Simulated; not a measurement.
**CHAlP+ (triplet): correlated methods under varied settings**

Aim: run CHAlP+ (triplet) at one geometry under a spread of methods and options, and see what each costs and gives.

Program: an electronic-structure code, Gaussian basis. Level of theory: the settings change from run to run. These are calculated values, not measurements.

18 further runs of the same task are left out: 6 that didn't finish, 12 set aside as unsound or not needed. Runs told in other sessions of the task aren't counted.

## (1) The system

The geometry is a PBE0/def2-TZVP stationary point (not a proven minimum) of the parent state, kept for this charge and spin.

4 atoms, charge 1, spin multiplicity 3.

Atoms are counted from 1 here; the program's logs count them from 0.

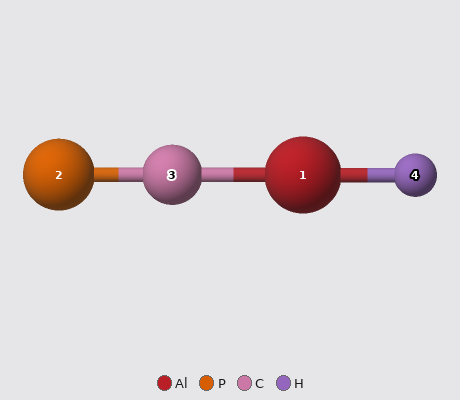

The structure; aluminium red, phosphorus orange, carbon pink, hydrogen purple; atoms are numbered from 1 in the order of the file.

## (2) CCSD on ROHF/cc-pVDZ

Input file in.yaml:

```yaml
crystal:
  periodic: [false, false, false]
  atoms:
    - {symbol: Al, position_ang: [0.000000, 0.000000, -0.910497]}
    - {symbol: P, position_ang: [0.000000, 0.000000, 2.477321]}
    - {symbol: C, position_ang: [0.000000, 0.000000, 0.902670]}
    - {symbol: H, position_ang: [0.000000, 0.000000, -2.469495]}
basis:
  gaussian: {orbitals: cc-pVDZ}
total_charge: 1
magnetization: {spin_polarized: false, initial_magnetization: 2}
correlation: {method: ccsd, electrons: outside_noble_gas}
scf: {omitted_lower_state_checks: [cluster_reference]}
```

The run is started by

```sh
$ dft run in.yaml --threads 1 --pin off --events-out ev --progress --plain --max-ram 2393MiB
```

Output:

```text
Functional definition: HF
  name "HF"
  cite "Fock, Z. Phys. 61, 126 (1930) doi:10.1007/BF01340294"
  parent pbe
  exchange = exact_x
  correlation = 0
these checks for a lower state are left out or cut short: cluster_reference
549 factors; integrals over basis functions are off by at most 1.2e-3 eV
mean field evaluation 1: about -16880.4504 eV, gradient 4.1e1 eV
mean field evaluation 2: about -16880.4574 eV, gradient 4.1e1 eV
mean field evaluation 4: about -16889.3649 eV, gradient 7.3e0 eV
mean field evaluation 8: about -16889.7631 eV, gradient 1.9e-1 eV
mean field evaluation 16: about -16889.8582 eV, gradient 6.7e-1 eV
mean field evaluation 32: about -16888.0073 eV, gradient 4.3e-2 eV
mean field evaluation 64: about -16889.7643 eV, gradient 1.5e-5 eV
mean field evaluation 96: about -16890.3356 eV, gradient 3.7e-2 eV
mean field evaluation 128: about -16889.9933 eV, gradient 1.2e0 eV
mean field evaluation 160: about -16889.7650 eV, gradient 4.3e-2 eV
mean field evaluation 192: about -16889.7643 eV, gradient 8.4e-4 eV
mean field -16890.33556803 eV, -620.7083834444 hartree, gradient 7.2e-7 eV, S^2 2.000000; 14 other end points of the search recorded, 0 dependent functions left out
11 core orbitals not correlated: weight in the atoms' cores, before any rotation towards them, 1.000 or more for the frozen orbitals, at most 0.000 for the correlated occupied ones
reference -16890.33556803 eV, -620.7083834444 hartree; 7, 5 occupied and 37, 39 virtual orbitals, 549 factors
second order -6.24219508 eV of doubles, -0.11671207 eV of singles
cycle   1  -6.99128567 eV  change   -6.3e-1 eV  update   8.3e-2
cycle   2  -7.30487556 eV  change   -3.1e-1 eV  update   3.4e-2
cycle   3  -7.36044222 eV  change   -5.6e-2 eV  update   1.8e-2
cycle   4  -7.36516806 eV  change   -4.7e-3 eV  update   1.1e-2
cycle   5  -7.36980557 eV  change   -4.6e-3 eV  update   6.8e-3
cycle   6  -7.37368360 eV  change   -3.9e-3 eV  update   4.2e-3
cycle   7  -7.37538638 eV  change   -1.7e-3 eV  update   2.4e-3
cycle   8  -7.37721920 eV  change   -1.8e-3 eV  update   1.4e-3
cycle   9  -7.37736276 eV  change   -1.4e-4 eV  update   6.0e-4
cycle  10  -7.37740942 eV  change   -4.7e-5 eV  update   2.3e-4
cycle  11  -7.37752321 eV  change   -1.1e-4 eV  update   9.5e-5
cycle  12  -7.37751493 eV  change    8.3e-6 eV  update   4.2e-5
cycle  13  -7.37752743 eV  change   -1.3e-5 eV  update   1.7e-5
cycle  14  -7.37751670 eV  change    1.1e-5 eV  update   7.8e-6
Total energy: -16897.71308473 eV, -620.9795021826 hartree
Checks for a lower state left out: cluster_reference
```

Wall time 4.2 s (1 thread of Arm Neoverse V2, shared host).

From the report: correlation -7.3775 eV; T1 0.025; largest double amplitude 0.09.

## (3) HF (ROHF)/cc-pVDZ

in.yaml: that of step 2 with these lines changed.

```diff
@@ -8,6 +8,6 @@
 basis:
-  gaussian: {orbitals: cc-pVDZ}
+  gaussian: {orbitals: cc-pVDZ, fitting: {mean_field: def2-universal-jkfit}}
 total_charge: 1
 magnetization: {spin_polarized: false, initial_magnetization: 2}
-correlation: {method: ccsd, electrons: outside_noble_gas}
-scf: {omitted_lower_state_checks: [cluster_reference]}
+hamiltonian: {xc: hf}
+output: {orbitals: {seedname: orbitals}}
```

Launched as before.

Output:

```text
Functional definition: HF
  name "HF"
  cite "Fock, Z. Phys. 61, 126 (1930) doi:10.1007/BF01340294"
  parent pbe
  exchange = exact_x
  correlation = 0
349 factors; integrals over basis functions are off by at most 3.5e-1 eV
mean field evaluation 1: about -16880.4547 eV, gradient 4.1e1 eV
mean field evaluation 2: about -16880.6029 eV, gradient 4.6e1 eV
mean field evaluation 4: about -16889.7337 eV, gradient 1.5e0 eV
mean field evaluation 8: about -16889.7634 eV, gradient 9.3e-3 eV
mean field evaluation 16: about -16833.1580 eV, gradient 7.7e1 eV
mean field evaluation 32: about -16889.9467 eV, gradient 1.0e0 eV
mean field evaluation 64: about -16890.3244 eV, gradient 1.1e0 eV
mean field evaluation 96: about -16881.3339 eV, gradient 5.8e0 eV
mean field -16890.33491850 eV, -620.7083595747 hartree, gradient 5.3e-5 eV, S^2 2.000000; 3 other end points of the search recorded, 0 dependent functions left out
reference -16890.33491850 eV, -620.7083595747 hartree; 18, 16 occupied and 37, 39 virtual orbitals, 349 factors
Total energy: -16890.33491850 eV, -620.7083595747 hartree
```

Run time: 1.5 s. Hardware: 1 thread of Arm Neoverse V2, shared host.

## (4) CASSCF(2,7)/6-31G

in.yaml: that of step 3 with these lines changed.

```diff
@@ -8,6 +8,6 @@
 basis:
-  gaussian: {orbitals: cc-pVDZ, fitting: {mean_field: def2-universal-jkfit}}
+  gaussian: {orbitals: 6-31G, fitting: {mean_field: def2-universal-jkfit}}
 total_charge: 1
 magnetization: {spin_polarized: false, initial_magnetization: 2}
-hamiltonian: {xc: hf}
-output: {orbitals: {seedname: orbitals}}
+correlation: {active_space: {window: {electrons: 2, orbitals: 7}}}
+output: {forces: true}
```

Launched as before.

Output:

```text
Functional definition: HF
  name "HF"
  cite "Fock, Z. Phys. 61, 126 (1930) doi:10.1007/BF01340294"
  parent pbe
  exchange = exact_x
  correlation = 0
349 factors; integrals over basis functions are off by at most 7.9e-2 eV
mean field evaluation 1: about -16878.5490 eV, gradient 3.7e1 eV
mean field evaluation 2: about -16879.4196 eV, gradient 4.2e1 eV
mean field evaluation 4: about -16887.0410 eV, gradient 1.4e0 eV
mean field evaluation 8: about -16887.0675 eV, gradient 4.0e-3 eV
mean field evaluation 16: about -16887.6545 eV, gradient 1.6e-6 eV
mean field evaluation 32: about -16887.0624 eV, gradient 3.5e-1 eV
mean field evaluation 64: about -16886.0910 eV, gradient 2.1e0 eV
mean field evaluation 96: about -16883.5395 eV, gradient 8.2e0 eV
mean field evaluation 128: about -16887.0672 eV, gradient 5.3e-2 eV
mean field -16887.65448919 eV, -620.6098556142 hartree, gradient 1.6e-6 eV, S^2 2.000000; 12 other end points of the search recorded, 0 dependent functions left out
reference -16887.65448919 eV, -620.6098556142 hartree; 18, 16 occupied and 19, 21 virtual orbitals, 349 factors
state -16887.66317373 eV, -620.6101747655 hartree
the calculation of the forces begins
Total energy: -16887.66317373 eV, -620.6101747655 hartree
Atom 0 at     0.000000     0.000000    -0.910497 Å, force    -0.000000    -0.000000    -0.702837 eV/Å
Atom 1 at     0.000000     0.000000     2.477321 Å, force     0.000000    -0.000000     6.868294 eV/Å
Atom 2 at     0.000000     0.000000     0.902670 Å, force    -0.000000     0.000000    -6.326595 eV/Å
Atom 3 at     0.000000     0.000000    -2.469495 Å, force     0.000000     0.000000     0.161138 eV/Å
Dipole moment:     0.000000    -0.000000    -1.015057 e Å
```

Run time: 6.5 s. Hardware: 1 thread of Arm Neoverse V2, shared host.

From the report: 49 determinants; active occupations 1.00, 1.00, 0.00, 0.00, 0.00, 0.00, 0.00.

## (5) CISD/STO-3G

in.yaml: that of step 4 with these lines changed.

```diff
@@ -8,6 +8,6 @@
 basis:
-  gaussian: {orbitals: 6-31G, fitting: {mean_field: def2-universal-jkfit}}
+  gaussian: {orbitals: STO-3G}
 total_charge: 1
 magnetization: {spin_polarized: false, initial_magnetization: 2}
-correlation: {active_space: {window: {electrons: 2, orbitals: 7}}}
+correlation: {active_space: {ras: {orbitals: [16, 2, 6], electrons: 34, max_holes: 2, max_particles: 2}, fixed_orbitals: true}}
 output: {forces: true}
```

Launched as before.

Output:

```text
Functional definition: HF
  name "HF"
  cite "Fock, Z. Phys. 61, 126 (1930) doi:10.1007/BF01340294"
  parent pbe
  exchange = exact_x
  correlation = 0
266 factors; integrals over basis functions are off by at most 4.8e-5 eV
mean field evaluation 1: about -16694.5184 eV, gradient 1.8e1 eV
mean field evaluation 2: about -16694.5361 eV, gradient 1.8e1 eV
mean field evaluation 4: about -16695.9577 eV, gradient 3.1e0 eV
mean field evaluation 8: about -16696.0046 eV, gradient 6.7e-4 eV
mean field evaluation 16: about -16696.6106 eV, gradient 9.2e-1 eV
mean field evaluation 32: about -16691.4671 eV, gradient 1.1e1 eV
mean field evaluation 64: about -16696.7461 eV, gradient 4.6e-3 eV
mean field evaluation 96: about -16695.9332 eV, gradient 3.2e0 eV
mean field evaluation 128: about -16696.0042 eV, gradient 1.7e-1 eV
mean field evaluation 160: about -16696.7374 eV, gradient 5.9e-2 eV
mean field -16696.74607200 eV, -613.5941006849 hartree, gradient 1.8e-6 eV, S^2 2.000000; 12 other end points of the search recorded, 0 dependent functions left out
reference -16696.74607200 eV, -613.5941006849 hartree; 18, 16 occupied and 6, 8 virtual orbitals, 266 factors
state -16700.55195207 eV, -613.7339641980 hartree
the calculation of the forces begins
Total energy: -16700.55195207 eV, -613.7339641980 hartree
Atom 0 at     0.000000     0.000000    -0.910497 Å, force    -0.000000     0.000000    -0.927906 eV/Å
Atom 1 at     0.000000     0.000000     2.477321 Å, force    -0.000000    -0.000000     6.844265 eV/Å
Atom 2 at     0.000000     0.000000     0.902670 Å, force     0.000000     0.000000    -7.405247 eV/Å
Atom 3 at     0.000000     0.000000    -2.469495 Å, force     0.000000    -0.000000     1.488888 eV/Å
Dipole moment:     0.000000    -0.000000    -1.053842 e Å
```

Wall time 1.8 s (1 thread of Arm Neoverse V2, shared host).

From the report: 23,842 determinants.

## (6) CCSD on ROHF/cc-pVDZ

in.yaml: that of step 5 with these lines changed.

```diff
@@ -8,6 +8,6 @@
 basis:
-  gaussian: {orbitals: STO-3G}
+  gaussian: {orbitals: cc-pVDZ, fitting: {mean_field: def2-universal-jkfit}}
 total_charge: 1
 magnetization: {spin_polarized: false, initial_magnetization: 2}
-correlation: {active_space: {ras: {orbitals: [16, 2, 6], electrons: 34, max_holes: 2, max_particles: 2}, fixed_orbitals: true}}
+correlation: {method: ccsd, electrons: outside_noble_gas, diis_vectors: 1}
 output: {forces: true}
```

The command is unchanged.

Output:

```text
Functional definition: HF
  name "HF"
  cite "Fock, Z. Phys. 61, 126 (1930) doi:10.1007/BF01340294"
  parent pbe
  exchange = exact_x
  correlation = 0
349 factors; integrals over basis functions are off by at most 3.5e-1 eV
mean field evaluation 1: about -16880.4547 eV, gradient 4.1e1 eV
mean field evaluation 2: about -16880.6029 eV, gradient 4.6e1 eV
mean field evaluation 4: about -16889.7337 eV, gradient 1.5e0 eV
mean field evaluation 8: about -16889.7634 eV, gradient 9.3e-3 eV
mean field evaluation 16: about -16890.3349 eV, gradient 2.3e-6 eV
mean field evaluation 32: about -16889.7634 eV, gradient 3.2e-6 eV
mean field evaluation 64: about -16890.3349 eV, gradient 1.9e-6 eV
mean field evaluation 96: about -16890.3336 eV, gradient 3.6e-1 eV
mean field evaluation 128: about -16883.9255 eV, gradient 9.8e0 eV
mean field evaluation 160: about -16889.7182 eV, gradient 1.1e0 eV
mean field evaluation 192: about -16886.4141 eV, gradient 3.5e0 eV
mean field evaluation 224: about -16888.0065 eV, gradient 3.7e-3 eV
mean field evaluation 256: about -16884.0824 eV, gradient 2.2e-3 eV
mean field evaluation 288: about -16886.7058 eV, gradient 3.5e-2 eV
mean field evaluation 320: about -16889.6964 eV, gradient 3.4e0 eV
mean field evaluation 352: about -16885.3861 eV, gradient 2.0e1 eV
mean field evaluation 384: about -16886.3489 eV, gradient 3.8e-2 eV
mean field evaluation 416: about -16884.8686 eV, gradient 4.1e0 eV
mean field evaluation 448: about -16882.3318 eV, gradient 6.9e0 eV
mean field evaluation 480: about -16882.5490 eV, gradient 1.9e0 eV
mean field evaluation 512: about -16881.6159 eV, gradient 3.6e0 eV
mean field evaluation 544: about -16881.9755 eV, gradient 1.6e1 eV
mean field evaluation 576: about -16886.3590 eV, gradient 6.5e0 eV
mean field evaluation 608: about -16889.7634 eV, gradient 3.3e-3 eV
mean field evaluation 640: about -16886.3641 eV, gradient 1.0e0 eV
mean field evaluation 672: about -16884.0824 eV, gradient 4.6e-3 eV
mean field evaluation 704: about -16883.8894 eV, gradient 3.8e0 eV
mean field evaluation 736: about -16886.3480 eV, gradient 2.2e-1 eV
mean field evaluation 768: about -16889.7631 eV, gradient 7.0e-2 eV
mean field evaluation 800: about -16884.0496 eV, gradient 1.2e0 eV
mean field evaluation 832: about -16886.3489 eV, gradient 4.3e-2 eV
mean field evaluation 864: about -16887.2810 eV, gradient 6.2e-1 eV
mean field evaluation 896: about -16883.9006 eV, gradient 1.3e1 eV
mean field -16890.33491850 eV, -620.7083595747 hartree, gradient 1.9e-6 eV, S^2 2.000000; 15 other end points of the search recorded, 0 dependent functions left out
mean field evaluation 928: about -16890.5285 eV, gradient 3.7e-3 eV
mean field evaluation 960: about -16890.5226 eV, gradient 5.9e-1 eV
mean field evaluation 992: about -16889.5815 eV, gradient 5.0e0 eV
determinant -16890.33491850 eV, -620.7083595747 hartree, with singles and doubles -16897.70445243 eV, -620.9791849512 hartree
determinant -16889.76337746 eV, -620.6873558289 hartree, with singles and doubles -16897.19228797 eV, -620.9603632548 hartree
determinant -16888.00648863 eV, -620.6227913552 hartree, with singles and doubles -16896.08015749 eV, -620.9194932135 hartree
determinant -16887.30007027 eV, -620.5968309595 hartree, with singles and doubles -16895.03851505 eV, -620.8812135596 hartree
determinant -16890.33491850 eV, -620.7083595747 hartree, with singles and doubles -16897.71216357 eV, -620.9794683307 hartree
determinant -16889.76337746 eV, -620.6873558289 hartree, with singles and doubles -16897.19444328 eV, -620.9604424607 hartree
11 core orbitals not correlated: weight in the atoms' cores, before any rotation towards them, 1.000 or more for the frozen orbitals, at most 0.000 for the correlated occupied ones
reference -16890.33491850 eV, -620.7083595747 hartree; 7, 5 occupied and 37, 39 virtual orbitals, 349 factors
second order -6.23922330 eV of doubles, -0.11671629 eV of singles
cycle   1  -7.37724758 eV  change   -2.5e-6 eV  update   4.8e-6
cycle   2  -7.37724862 eV  change   -1.0e-6 eV  update   3.1e-6
cycle   3  -7.37724811 eV  change    5.2e-7 eV  update   1.9e-6
cycle   4  -7.37724733 eV  change    7.8e-7 eV  update   8.6e-7
cycle   5  -7.37724714 eV  change    2.0e-7 eV  update   5.7e-7
cycle   6  -7.37724686 eV  change    2.7e-7 eV  update   4.1e-7
the calculation of the forces begins
Total energy: -16897.71216537 eV, -620.9794683965 hartree
Atom 0 at     0.000000     0.000000    -0.910497 Å, force    -0.000000    -0.000000    -1.228450 eV/Å
Atom 1 at     0.000000     0.000000     2.477321 Å, force    -0.000000     0.000000     6.432034 eV/Å
Atom 2 at     0.000000     0.000000     0.902670 Å, force     0.000000    -0.000000    -5.298301 eV/Å
Atom 3 at     0.000000     0.000000    -2.469495 Å, force    -0.000000    -0.000000     0.094718 eV/Å
Dipole moment:    -0.000000     0.000000    -0.865252 e Å
```

Wall time 15 s (1 thread of Arm Neoverse V2, shared host).

From the report: correlation -7.3772 eV; T1 0.025; largest double amplitude 0.09.

## (7) NEVPT2(4,6)/6-31G

in.yaml: that of step 6 with these lines changed.

```diff
@@ -8,6 +8,7 @@
 basis:
-  gaussian: {orbitals: cc-pVDZ, fitting: {mean_field: def2-universal-jkfit}}
+  gaussian: {orbitals: 6-31G}
 total_charge: 1
 magnetization: {spin_polarized: false, initial_magnetization: 2}
-correlation: {method: ccsd, electrons: outside_noble_gas, diis_vectors: 1}
+correlation: {method: sc_nevpt2, electrons: valence, active_space: {window: {electrons: 4, orbitals: 6}, states: [{multiplicity: 3, weights: [0.5, 1, 0.5, 1]}]}}
+scf: {lower_state_search: light}
 output: {forces: true}
```

The command is unchanged.

Output:

```text
Functional definition: HF
  name "HF"
  cite "Fock, Z. Phys. 61, 126 (1930) doi:10.1007/BF01340294"
  parent pbe
  exchange = exact_x
  correlation = 0
754 factors; integrals over basis functions are off by at most 8.4e-8 eV
mean field evaluation 1: about -16878.5469 eV, gradient 3.7e1 eV
mean field evaluation 2: about -16878.5561 eV, gradient 3.7e1 eV
mean field evaluation 4: about -16886.6772 eV, gradient 7.2e0 eV
mean field evaluation 8: about -16887.0679 eV, gradient 1.4e-1 eV
mean field evaluation 16: about -16887.5453 eV, gradient 8.0e-1 eV
mean field evaluation 32: about -16885.4345 eV, gradient 1.5e-4 eV
mean field evaluation 64: about -16887.0686 eV, gradient 1.7e-4 eV
mean field evaluation 96: about -16887.0519 eV, gradient 8.2e-1 eV
mean field evaluation 128: about -16883.5439 eV, gradient 8.2e0 eV
mean field evaluation 160: about -16886.6703 eV, gradient 7.1e0 eV
mean field -16887.65518440 eV, -620.6098811627 hartree, gradient 2.3e-6 eV, S^2 2.000000; 12 other end points of the search recorded, 0 dependent functions left out
reference -16887.65518440 eV, -620.6098811627 hartree; 18, 16 occupied and 19, 21 virtual orbitals, 754 factors
state -16888.88096970 eV, -620.6549279416 hartree
state -16888.15814947 eV, -620.6283647882 hartree
state -16888.15814947 eV, -620.6283647882 hartree
state -16887.53801382 eV, -620.6055752234 hartree
state -16888.88096970 eV, -620.6549279416 hartree; corrected -16891.75371669 eV, -620.7604994463 hartree
state -16888.15814947 eV, -620.6283647882 hartree; corrected -16891.01066507 eV, -620.7331928031 hartree
state -16888.15814947 eV, -620.6283647882 hartree; corrected -16891.01066507 eV, -620.7331928031 hartree
state -16887.53801382 eV, -620.6055752234 hartree; corrected -16890.57051968 eV, -620.7170177582 hartree
an earlier search ended where averaged states of different weights were degenerate, so these states were given the mean of their weights and the orbitals were optimised with it
the calculation of the forces begins
Total energy: -16890.98779187 eV, -620.7323522287 hartree
Atom 0 at     0.000000     0.000000    -0.910497 Å, force     0.000000    -0.000000    -1.493992 eV/Å
Atom 1 at     0.000000     0.000000     2.477321 Å, force     0.000000    -0.000000     7.786028 eV/Å
Atom 2 at     0.000000     0.000000     0.902670 Å, force    -0.000000    -0.000000    -6.235063 eV/Å
Atom 3 at     0.000000     0.000000    -2.469495 Å, force    -0.000000    -0.000000    -0.056973 eV/Å
Dipole moment:    -0.000000     0.000000    -0.642508 e Å
```

It took 5.5 s on 1 thread of Arm Neoverse V2, shared host.

From the report: 117 determinants; active occupations (of the averaged states) 1.46, 1.46, 0.52, 0.52, 0.02, 0.02.

[end of part 1 of 2]
